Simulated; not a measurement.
# Glassy CaAl2SiO6 (160 atoms) under strain

Aim: relax glassy CaAl2SiO6 (160 atoms), then change its volume to read the bulk modulus from the stress.

Main program and level: unnamed code; Kohn-Sham DFT, PBE, PAW (set soft_2), plane waves.

### Step 1. The structure

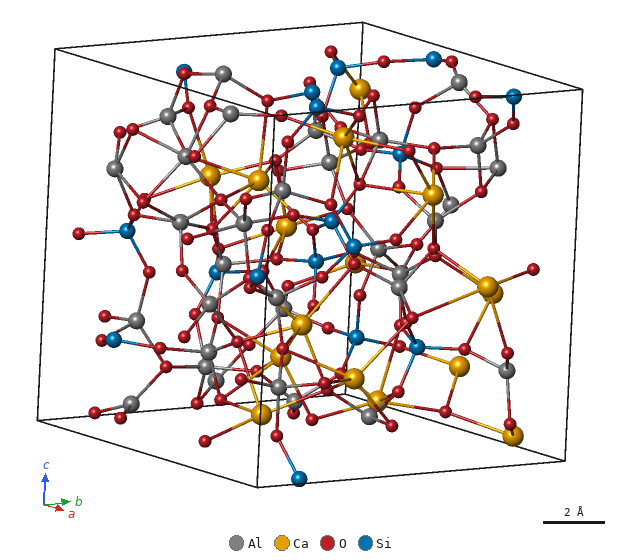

The starting structure, seen slightly off an axis (aluminium grey, calcium orange, oxygen red, silicon blue). Some periodic images of atoms are drawn too.

The cell holds 160 atoms: 32 Al, 16 Ca, 96 O and 16 Si. Cell: a = 12.599 Å, b = 12.599 Å, c = 12.599 Å, α = 90.0°, β = 90.0°, γ = 90.0°. 160 atoms (32 Al, 16 Ca, 96 O, 16 Si) placed at random at 2.9 g/cm³, melted at 4500 K for 20 ps at fixed volume with the Morse and Coulomb pair potential with partial charges (Pedone, Malavasi, Menziani, Cormack and Segre, J. Phys. Chem. B 110, 11780 (2006)). Quenched from 4500 K to 300 K at 20 K/ps and fixed volume, held 5 ps.

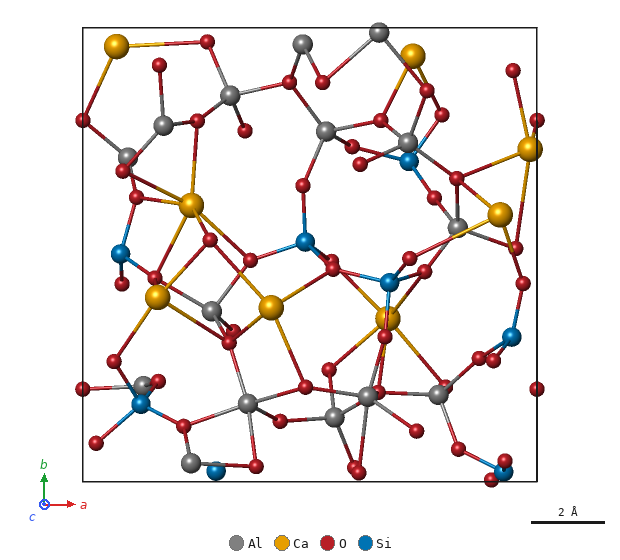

A slice 6 Å thick through the middle of the cell. Bonds to atoms that aren't drawn are left out.

What the set-up can't give: The quench rate of 20 K/ps is orders of magnitude faster than experiment, which tends to freeze in extra defects. The network of bonds at the start is that of the classical potential that made the cell, and needn't be the one that DFT or experiment would give. Sampling is at Γ alone.

### Step 2. Single point at the start

The forces at the start show how far the geometry lies from a minimum of this functional.

File input.yaml:

```yaml
crystal:
  lattice:
    - [12.5986, 0.0, 0.0]
    - [0.0, 12.5986, 0.0]
    - [0.0, 0.0, 12.5986]
  atoms:
    - { symbol: Al, position: [0.78385, 0.82443, 0.82247] }
    - { symbol: Al, position: [0.31551, 0.63503, 0.79234] }
    - { symbol: Al, position: [0.88939, 0.13568, 0.24024] }
    - { symbol: Al, position: [0.41823, 0.24451, 0.2419] }
    - { symbol: Al, position: [0.86191, 0.1382, 0.76397] }
    - { symbol: Al, position: [0.17794, 0.78415, 0.67079] }
    - { symbol: Al, position: [0.28415, 0.37545, 0.44509] }
    - { symbol: Al, position: [0.16421, 0.42197, 0.1446] }
    - { symbol: Al, position: [0.82584, 0.55921, 0.46712] }
    - { symbol: Al, position: [0.55435, 0.14155, 0.40306] }
    - { symbol: Al, position: [0.00448, 0.57289, 0.06673] }
    - { symbol: Al, position: [0.09951, 0.71388, 0.2681] }
    - { symbol: Al, position: [0.42658, 0.13386, 0.77771] }
    - { symbol: Al, position: [0.19913, 0.23394, 0.83714] }
    - { symbol: Al, position: [0.19903, 0.15899, 0.06928] }
    - { symbol: Al, position: [0.48434, 0.96298, 0.59903] }
    - { symbol: Al, position: [0.90087, 0.86888, 0.23483] }
    - { symbol: Al, position: [0.59305, 0.1525, 0.92118] }
    - { symbol: Al, position: [0.62767, 0.18734, 0.63013] }
    - { symbol: Al, position: [0.38359, 0.27416, 0.9816] }
    - { symbol: Al, position: [0.23828, 0.04092, 0.71729] }
    - { symbol: Al, position: [0.53574, 0.77118, 0.43612] }
    - { symbol: Al, position: [0.78334, 0.19131, 0.45819] }
    - { symbol: Al, position: [0.13406, 0.21064, 0.27753] }
    - { symbol: Al, position: [0.71607, 0.74644, 0.61316] }
    - { symbol: Al, position: [0.65266, 0.98913, 0.72629] }
    - { symbol: Al, position: [0.58847, 0.89561, 0.95139] }
    - { symbol: Al, position: [0.30379, 0.61547, 0.06304] }
    - { symbol: Al, position: [0.36361, 0.17157, 0.58675] }
    - { symbol: Al, position: [0.76449, 0.52646, 0.11078] }
    - { symbol: Al, position: [0.68474, 0.57586, 0.83721] }
    - { symbol: Al, position: [0.32475, 0.8503, 0.45961] }
    [... 122 atom lines left out ...]
    - { symbol: Si, position: [0.34489, 0.98578, 0.96392] }
    - { symbol: Si, position: [0.03932, 0.39627, 0.917] }
    - { symbol: Si, position: [0.92673, 0.02198, 0.55256] }
    - { symbol: Si, position: [0.29355, 0.02354, 0.26859] }
    - { symbol: Si, position: [0.67554, 0.43838, 0.62677] }
    - { symbol: Si, position: [0.96728, 0.80058, 0.98874] }
kpoints:
  mp_grid: { grid: [1, 1, 1] }
hamiltonian:
  xc: pbe
scf:
  occupations: { method: gaussian, width: 0.025 }
output:
  forces: true
```

On the command line:

```sh
$ dft run input.yaml --threads 4 --pin off --max-ram 8192MiB --backend cpu --events-out ev --progress --plain --runs-dir out
```

Numbers of over 12 decimals in the logs are rounded to 6 here.

The program printed:

```text
Engine: dft, aarch64-unknown-linux-gnu
Pseudopotentials: kind: paw
Pseudopotential: Al, paw, valence charge 3, recommended cutoff 420 eV (normal), Al.paw
Pseudopotential: Ca, paw, valence charge 10, recommended cutoff 420 eV (normal), Ca.paw
Pseudopotential: O, paw, valence charge 6, recommended cutoff 420 eV (normal), O.paw
Pseudopotential: Si, paw, valence charge 4, recommended cutoff 420 eV (normal), Si.paw
Functional definition: PBE
  parameter kappa = 0.804
  parameter beta = 0.066725
  exchange = pbe_x(kappa = kappa, mu = beta*pi^2/3)
  correlation = pbe_c(beta = beta)
Crystal: 160 atoms, lattice volume = 1999.709 Å³
Basis set: ecut = 420 eV, 39127 PW (Γ), exchange–correlation on 180×180×180 points (8 copies of the dense FFT grid, shifted against one another)
Bands: 608, of which v1, the nominal top of the filled ones, is band 448 counted from 1 (447 counted from 0)
Symmetry: 1 space group operations
Space group: P1 (ITA 1), of the structure as read, at distance tolerance 1.3e-4 Å
k-points: 1
Non-local potential: Al, projectors of the file, l = 0: 2, l = 1: 2, l = 2: 1
Non-local potential: Ca, projectors of the file, l = 0: 3, l = 1: 2, l = 2: 2
Non-local potential: O, projectors of the file, l = 0: 2, l = 1: 2, l = 2: 1
Non-local potential: Si, projectors of the file, l = 0: 2, l = 1: 2, l = 2: 2
PAW form: soft (Blöchl's): semilocal exchange-correlation on the pseudo side does not see the compensation charge
PAW one-centre angular grid: Al, 110 points (default); XC on 64 Gauss nodes
PAW one-centre angular grid: Ca, 110 points (default); XC on 64 Gauss nodes
PAW one-centre angular grid: O, 110 points (default); XC on 64 Gauss nodes
PAW one-centre angular grid: Si, 110 points (default); XC on 64 Gauss nodes
Initial density: superposition of atomic densities (neutral atoms: chi_scale 0, normalization atom), corrected by the library's trained network
Initial wavefunctions: pseudopotential atomic-orbital guess
Functional: x = pbe(κ = 0.804, μ = 0.219515), c = pbe(β = 0.066725)
SCF iter   1: F=—  HF=-111127.623402 eV  |F-HF|=—  |Δ(HF+E_count)|=         —  Δρ=2.10e-3  dr2=1.21e-1  ethr=1.77e-3  ⟨swp⟩=7.0  Hψ=2894  notcnv=0  defer=115
preconditioner: auto → Resta (q_TF=auto, 2.387 Å⁻¹)  ε∞=3.5  [insulator: Δε(μ)=3.210 eV  Ē_g=15.466 eV  σ=0.025 eV  W_gap=1.00  n_scr=460 (ndim 8)  ℏωp=24.4 eV  f_vac=0.064  D(μ)=0.00/eV (n_scr^D=0)  ε∞_Penn≈3.5]
SCF iter   2: F=—  HF=-111127.622954 eV  |F-HF|=—  |Δ(HF+E_count)|=   4.48e-4  Δρ=1.17e-3  dr2=3.04e-2  ethr=1.35e-5  ⟨swp⟩=2.0  Hψ=1141  notcnv=0  defer=151
SCF iter   3: F=—  HF=-111127.626902 eV  |F-HF|=—  |Δ(HF+E_count)|=   3.95e-3  Δρ=5.34e-4  dr2=8.79e-3  ethr=3.39e-6  ⟨swp⟩=2.0  Hψ=803  notcnv=0  defer=63
automatic band count: iteration 3 solves 520 bands in place of 608: the levels show a gap, and the empty bands left out lie too high to hold charge; the band table lists the bands solved (type scf.n_extra_bands for more)
SCF iter   4: F=—  HF=-111127.627360 eV  |F-HF|=—  |Δ(HF+E_count)|=   4.59e-4  Δρ=1.72e-4  dr2=6.90e-4  ethr=9.81e-7  ⟨swp⟩=2.0  Hψ=756  notcnv=0  defer=63
SCF iter   5: F=—  HF=-111127.627472 eV  |F-HF|=—  |Δ(HF+E_count)|=   1.12e-4  Δρ=1.08e-4  dr2=2.15e-4  ethr=7.70e-8  ⟨swp⟩=2.0  Hψ=758  notcnv=0  defer=63
SCF iter   6: F=—  HF=-111127.627495 eV  |F-HF|=—  |Δ(HF+E_count)|=   2.26e-5  Δρ=3.81e-5  dr2=2.85e-5  ethr=2.40e-8  ⟨swp⟩=2.0  Hψ=758  notcnv=0  defer=63
SCF iter   7: F=—  HF=-111127.628462 eV  |F-HF|=—  |Δ(HF+E_count)|=   9.68e-4  Δρ=1.46e-5  dr2=4.15e-6  ethr=3.18e-9  ⟨swp⟩=2.0  Hψ=968  notcnv=0  defer=63
SCF iter   8: F=—  HF=-111127.628465 eV  |F-HF|=—  |Δ(HF+E_count)|=   2.23e-6  Δρ=7.85e-6  dr2=1.18e-6  ethr=4.63e-10  ⟨swp⟩=2.0  Hψ=794  notcnv=0  defer=63
SCF iter   9: F=—  HF=-111127.628465 eV  |F-HF|=—  |Δ(HF+E_count)|=   5.87e-7  Δρ=2.40e-6  dr2=1.21e-7  ethr=1.31e-10  ⟨swp⟩=2.0  Hψ=766  notcnv=0  defer=63
SCF iter  10: F=-111127.628465 eV  HF=-111127.628465 eV  |F-HF|=6.66e-9  |Δ(HF+E_count)|=   6.98e-8  Δρ=1.30e-6  dr2=3.07e-8  ethr=1.12e-11  ⟨swp⟩=4.0  Hψ=1452  notcnv=0
SCF 1 converged in 10 iterations: F = -111127.628465 eV  dr2 = 3.07e-8
  greatest PAW one-centre occupation: 0.995 electrons in one spin orbital (limit 2), on the Ca atom at site 46 (counted from 0), in its partial waves of l = 0
SCF converged after 10 iterations
Free energy (F): -111127.628465 eV
Harris-Foulkes:  -111127.628465 eV  (|F-HF|=6.66e-9)
Internal energy: -111127.628465 eV  (E = F + TS)
E sigma→0 (E₀):  -111127.628465 eV
Fermi energy:    6.993744 eV
--- Per-component energies (eV) ---
  E_band       = -3814.919468
  E_kinetic    = 23138.996883
  E_local      = -53853.270315  (includes V_loc(G=0)·N_el)
  E_nonlocal   = 6342.029739
  E_hartree    = 19440.583093
  E_xc         = -11559.498631
  E_vxc        = -13616.148515  (∫ρ·V_xc dr)
  E_paw        = -52150.174589  (= ΣΔE_a)
  E_vpaw       = -4707.935530  (= ΣTr[D̂ρ^β])
  E_aug_tail   = 0.242957  (compensation charges beyond the density's cutoff)
  E_ewald      = -42486.537603
  E_smearing   = -0.000000  (= −TS)
  E_closure    = 0.000000  (closes the sum)
  Σ components = -111127.628465   (vs F -111127.628465, Δ=0.00e0)
--- Forces (eV/Å), atoms counted from 1 ---
  atom   1  Al    -1.38173745    -0.28975952    -0.67380741
  atom   2  Al     0.20014385    -1.41798817     1.76764097
  atom   3  Al    -0.29521479    -0.48945809     1.57987024
  atom   4  Al    -2.79746874     0.22729776     0.92083883
  atom   5  Al    -0.04329178     1.09404390    -1.65950872
  atom   6  Al    -1.05335405     1.09927473     1.87590468
  atom   7  Al     1.36683815    -1.01382547    -3.46624991
  atom   8  Al     0.35007806     0.46329340     1.47473671
  atom   9  Al     0.59811610     1.25980469    -0.02443730
  atom  10  Al    -2.16706025    -1.02000637    -1.31974312
  atom  11  Al     0.85813953     0.36493433     0.82050289
  atom  12  Al    -0.48607842    -2.28336668    -1.36946752
  atom  13  Al     1.24993264    -1.48733828     1.88141615
  atom  14  Al     0.69129072    -1.02059386    -0.09893572
[...]
atom 159  Si    -1.16211617     0.76198759    -3.30999668
  atom 160  Si     0.46916757     1.49103664     0.96275027
  max |Σ_I F_I| component: 1.15e-4 eV/Å
```

Run time: 37 s. Hardware: 4 threads of Arm Neoverse V1, shared host; peak memory 3.2 GiB; 2.4 min of CPU time.

The r.m.s. force at the start is 1.2 eV/Å.

### Step 3. Cell and atoms relaxed

The cell is relaxed with the atoms, since the starting lattice needn't suit this functional.

File input.yaml:

```yaml
crystal:
  lattice:
    - [12.5986, 0.0, 0.0]
    - [0.0, 12.5986, 0.0]
    - [0.0, 0.0, 12.5986]
  atoms:
    [... the 160 atom lines of step 2 ...]
kpoints:
  mp_grid: { grid: [1, 1, 1] }
hamiltonian:
  xc: pbe
scf:
  occupations: { method: gaussian, width: 0.025 }
output:
  forces: true
relax:
  f_tol: 0.05
  max_steps: 150
  cell: {}
```

The program printed:

```text
[...]
Crystal: 160 atoms, lattice volume = 1999.709 Å³
Basis set: ecut = 420 eV, 39127 PW (Γ), exchange–correlation on 180×180×180 points (8 copies of the dense FFT grid, shifted against one another)
Bands: 608, of which v1, the nominal top of the filled ones, is band 448 counted from 1 (447 counted from 0)
Symmetry: 1 space group operations
[...]
k-points: 1
[...]
SCF iter   1: F=—  HF=-111127.623402 eV  |F-HF|=—  |Δ(HF+E_count)|=         —  Δρ=2.10e-3  dr2=1.21e-1  ethr=1.77e-3  ⟨swp⟩=7.0  Hψ=2894  notcnv=0  defer=115
[...]
SCF iter   9: F=—  HF=-111127.628465 eV  |F-HF|=—  |Δ(HF+E_count)|=   5.83e-7  Δρ=2.37e-6  dr2=1.19e-7  ethr=1.30e-10  ⟨swp⟩=2.0  Hψ=765  notcnv=0  defer=151
SCF iter  10: F=-111127.628465 eV  HF=-111127.628465 eV  |F-HF|=6.55e-9  |Δ(HF+E_count)|=   7.14e-8  Δρ=1.29e-6  dr2=3.03e-8  ethr=1.12e-11  ⟨swp⟩=3.0  Hψ=1492  notcnv=0
SCF 1 converged in 10 iterations: F = -111127.628465 eV  dr2 = 3.03e-8
[...]
relax step   1: F+E_penalty+E_count = -111127.62846522 eV  Δ(F+E_penalty+E_count) = +0.000e0 eV  max|allowed force component| = 4.660e0 eV/Å  Δτ_max = 0.0000 Å  P = +5.523 GPa  Ω = 1999.709 Å³  (10 SCF iters, dr2 threshold 1.00e-7 eV, accepted)
[... from here on, the SCF cycles and remarks between the steps are left out ...]
relax step   2: F+E_penalty+E_count = -111136.33074633 eV  Δ(F+E_penalty+E_count) = -8.702e0 eV  max|allowed force component| = 2.595e0 eV/Å  Δτ_max = 0.1949 Å  P = +3.313 GPa  Ω = 2002.312 Å³  energy of the carried Pulay correction = -9.076e-3 eV  (8 SCF iters, dr2 threshold 1.60e-5 eV, accepted)
relax step   3: F+E_penalty+E_count = -111140.39099143 eV  Δ(F+E_penalty+E_count) = -4.060e0 eV  max|allowed force component| = 9.167e-1 eV/Å  Δτ_max = 0.2000 Å  P = +1.135 GPa  Ω = 2008.905 Å³  energy of the carried Pulay correction = -3.201e-2 eV  (8 SCF iters, dr2 threshold 1.60e-5 eV, accepted)
relax step   4: F+E_penalty+E_count = -111141.32196228 eV  Δ(F+E_penalty+E_count) = -9.310e-1 eV  max|allowed force component| = 3.148e-1 eV/Å  Δτ_max = 0.2000 Å  P = +0.287 GPa  Ω = 2007.617 Å³  energy of the carried Pulay correction = -2.754e-2 eV  (7 SCF iters, dr2 threshold 1.60e-5 eV, accepted)
relax step   5: F+E_penalty+E_count = -111141.46788571 eV  Δ(F+E_penalty+E_count) = -1.459e-1 eV  max|allowed force component| = 1.577e-1 eV/Å  Δτ_max = 0.2000 Å  P = +0.015 GPa  Ω = 2009.157 Å³  energy of the carried Pulay correction = -3.289e-2 eV  (7 SCF iters, dr2 threshold 6.20e-6 eV, accepted)
relax step   6: F+E_penalty+E_count = -111141.53407576 eV  Δ(F+E_penalty+E_count) = -6.619e-2 eV  max|allowed force component| = 1.435e-1 eV/Å  Δτ_max = 0.1973 Å  P = -0.076 GPa  Ω = 2009.248 Å³  energy of the carried Pulay correction = -3.320e-2 eV  (8 SCF iters, dr2 threshold 1.55e-6 eV, accepted)
relax step   7: F+E_penalty+E_count = -111141.54948206 eV  Δ(F+E_penalty+E_count) = -1.541e-2 eV  max|allowed force component| = 3.804e-1 eV/Å  Δτ_max = 0.0888 Å  P = +0.025 GPa  Ω = 2008.197 Å³  energy of the carried Pulay correction = -2.955e-2 eV  (8 SCF iters, dr2 threshold 1.29e-6 eV, accepted)
relax step   8: F+E_penalty+E_count = -111141.57535573 eV  Δ(F+E_penalty+E_count) = -2.587e-2 eV  max|allowed force component| = 1.838e-1 eV/Å  Δτ_max = 0.0629 Å  P = -0.035 GPa  Ω = 2008.801 Å³  energy of the carried Pulay correction = -3.165e-2 eV  (7 SCF iters, dr2 threshold 9.05e-6 eV, accepted)
relax step   9: F+E_penalty+E_count = -111141.62084373 eV  Δ(F+E_penalty+E_count) = -4.549e-2 eV  max|allowed force component| = 2.125e-1 eV/Å  Δτ_max = 0.2000 Å  P = +0.023 GPa  Ω = 2009.294 Å³  energy of the carried Pulay correction = -3.336e-2 eV  (8 SCF iters, dr2 threshold 2.11e-6 eV, accepted)
relax step  10: F+E_penalty+E_count = -111141.63410711 eV  Δ(F+E_penalty+E_count) = -1.326e-2 eV  max|allowed force component| = 1.954e-1 eV/Å  Δτ_max = 0.0480 Å  P = +0.030 GPa  Ω = 2009.123 Å³  energy of the carried Pulay correction = -3.277e-2 eV  (7 SCF iters, dr2 threshold 2.82e-6 eV, accepted)
relax step  11: F+E_penalty+E_count = -111141.67133214 eV  Δ(F+E_penalty+E_count) = -3.723e-2 eV  max|allowed force component| = 2.016e-1 eV/Å  Δτ_max = 0.2000 Å  P = +0.008 GPa  Ω = 2009.945 Å³  energy of the carried Pulay correction = -3.562e-2 eV  (8 SCF iters, dr2 threshold 2.39e-6 eV, accepted)
relax step  12: F+E_penalty+E_count = -111141.69841368 eV  Δ(F+E_penalty+E_count) = -2.708e-2 eV  max|allowed force component| = 2.010e-1 eV/Å  Δτ_max = 0.0514 Å  P = -0.048 GPa  Ω = 2010.328 Å³  energy of the carried Pulay correction = -3.695e-2 eV  (7 SCF iters, dr2 threshold 2.54e-6 eV, accepted)
relax step  13: F+E_penalty+E_count = -111141.73944128 eV  Δ(F+E_penalty+E_count) = -4.103e-2 eV  max|allowed force component| = 2.622e-1 eV/Å  Δτ_max = 0.1548 Å  P = -0.066 GPa  Ω = 2009.588 Å³  energy of the carried Pulay correction = -3.438e-2 eV  (7 SCF iters, dr2 threshold 2.52e-6 eV, accepted)
relax step  14: F+E_penalty+E_count = -111141.66703528 eV  Δ(F+E_penalty+E_count) = +7.241e-2 eV  max|allowed force component| = 1.214e0 eV/Å  Δτ_max = 0.1347 Å  P = +0.120 GPa  Ω = 2007.299 Å³  energy of the carried Pulay correction = -2.643e-2 eV  (7 SCF iters, dr2 threshold 4.30e-6 eV, rejected (line search))
relax step  15: F+E_penalty+E_count = -111141.81175664 eV  Δ(F+E_penalty+E_count) = -7.232e-2 eV  max|allowed force component| = 9.743e-2 eV/Å  Δτ_max = 0.0673 Å  P = -0.055 GPa  Ω = 2009.868 Å³  energy of the carried Pulay correction = -3.536e-2 eV  (12 SCF iters, accepted)
relax step  16: F+E_penalty+E_count = -111141.81846074 eV  Δ(F+E_penalty+E_count) = -6.704e-3 eV  max|allowed force component| = 1.674e-1 eV/Å  Δτ_max = 0.1000 Å  P = -0.003 GPa  Ω = 2010.427 Å³  energy of the carried Pulay correction = -3.730e-2 eV  (9 SCF iters, dr2 threshold 5.93e-7 eV, accepted)
relax step  17: F+E_penalty+E_count = -111141.83390216 eV  Δ(F+E_penalty+E_count) = -1.544e-2 eV  max|allowed force component| = 6.582e-2 eV/Å  Δτ_max = 0.0364 Å  P = +0.044 GPa  Ω = 2009.424 Å³  energy of the carried Pulay correction = -3.381e-2 eV  (7 SCF iters, dr2 threshold 1.75e-6 eV, accepted)
relax step  18: F+E_penalty+E_count = -111141.81100252 eV  Δ(F+E_penalty+E_count) = +2.290e-2 eV  max|allowed force component| = 1.186e-1 eV/Å  Δτ_max = 0.1140 Å  P = -0.039 GPa  Ω = 2012.078 Å³  energy of the carried Pulay correction = -4.303e-2 eV  (9 SCF iters, dr2 threshold 2.71e-7 eV, rejected (line search))
relax step  19: F+E_penalty+E_count = -111141.83355954 eV  Δ(F+E_penalty+E_count) = +3.426e-4 eV  max|allowed force component| = 8.916e-2 eV/Å  Δτ_max = 0.0300 Å  P = -0.018 GPa  Ω = 2010.357 Å³  energy of the carried Pulay correction = -3.705e-2 eV  (12 SCF iters, accepted)
relax step  20: F+E_penalty+E_count = -111141.83779138 eV  Δ(F+E_penalty+E_count) = -4.232e-3 eV  max|allowed force component| = 1.840e-2 eV/Å  Δτ_max = 0.0525 Å  P = +0.008 GPa  Ω = 2010.160 Å³  energy of the carried Pulay correction = -3.637e-2 eV  (7 SCF iters, dr2 threshold 4.97e-7 eV, accepted)
relax step  21: F+E_penalty+E_count = -111141.95791112 eV  Δ(F+E_penalty+E_count) = -1.201e-1 eV  max|allowed force component| = 1.824e-2 eV/Å  Δτ_max = 0.0000 Å  P = +0.109 GPa  Ω = 2010.160 Å³  stress off target by 3.57e-1 GPa  SCF on the basis re-selected at this cell (its energy is not comparable with the rows above)  (7 SCF iters)
relax step  22: F+E_penalty+E_count = -111141.95482338 eV  Δ(F+E_penalty+E_count) = +3.088e-3 eV  max|allowed force component| = 3.728e-2 eV/Å  Δτ_max = 0.0297 Å  P = +0.008 GPa  Ω = 2013.202 Å³  energy of the carried Pulay correction = -1.081e-2 eV  (7 SCF iters, dr2 threshold 3.18e-7 eV, accepted)
relax step  23: F+E_penalty+E_count = -111141.96241720 eV  Δ(F+E_penalty+E_count) = -7.594e-3 eV  max|allowed force component| = 3.732e-2 eV/Å  Δτ_max = 0.0000 Å  P = +0.010 GPa  Ω = 2013.202 Å³  stress off target by 4.76e-2 GPa  SCF on the basis re-selected at this cell (its energy is not comparable with the rows above)  (7 SCF iters)
[...]
SCF converged after 7 iterations
Free energy (F): -111141.962417 eV
[...]
Internal energy: -111141.962417 eV  (E = F + TS)
E sigma→0 (E₀):  -111141.962417 eV
Fermi energy:    6.924456 eV
[...]
Σ components = -111141.962417   (vs F -111141.962417, Δ=0.00e0)
--- Forces (eV/Å), atoms counted from 1 ---
  atom   1  Al     0.00362518     0.00633028    -0.01251958
  atom   2  Al    -0.01019204     0.00129377     0.00086307
  atom   3  Al    -0.00019698    -0.01041939     0.00788676
  atom   4  Al    -0.01180138     0.00372495    -0.00919592
[...]
atom 160  Si    -0.00181171     0.03038963     0.03683051
  max |Σ_I F_I| component: 6.67e-5 eV/Å
--- Stress (GPa, compression-positive) ---
        0.034722      -0.000528       0.025909
       -0.000527       0.000967       0.000231
        0.025912       0.000235      -0.004723
  P = ⅓ Tr σ = 0.0103 GPa (0.103 kbar)
--- Relaxed structure (21 steps of the walk, 19 accepted, 2 SCFs on fresh bases) ---
  F+E_penalty+E_count = -111141.96241720 eV   max|allowed force component| = 3.732e-2 eV/Å   (the final SCF, on the basis selected at the relaxed cell)
  cell:  # Å, volume = 2013.2016 Å³
    - [12.939572, 0.086157, 0.184188]
    - [0.086157, 12.700600, -0.054119]
    - [0.184188, -0.054119, 12.253614]
  atoms:
    - { symbol: Al, position: [0.786569, 0.826953, 0.811384] }
    - { symbol: Al, position: [0.319205, 0.637287, 0.783159] }
    - { symbol: Al, position: [0.896437, 0.133061, 0.241387] }
    - { symbol: Al, position: [0.417960, 0.239507, 0.251577] }
[...]
- { symbol: Si, position: [0.960236, 0.810060, 0.972373] }
```

The job ended after 16 min (4 threads; peak memory 3.3 GiB; 61 min of CPU time).

The relaxation converged after 21 steps, with a largest force component of 0.037 eV/Å.

(Part 1 of 2 ends here.)

[Logs are printed without paths, hosts, clocks, repeated set-up lines and the standing remarks that a program may print on its own settings, such as how far it seeks lower states.]

[Hosts, paths, dates, database ids (printed as entryN), source tags and the programs' standing remarks are cut or masked in the printed files.]
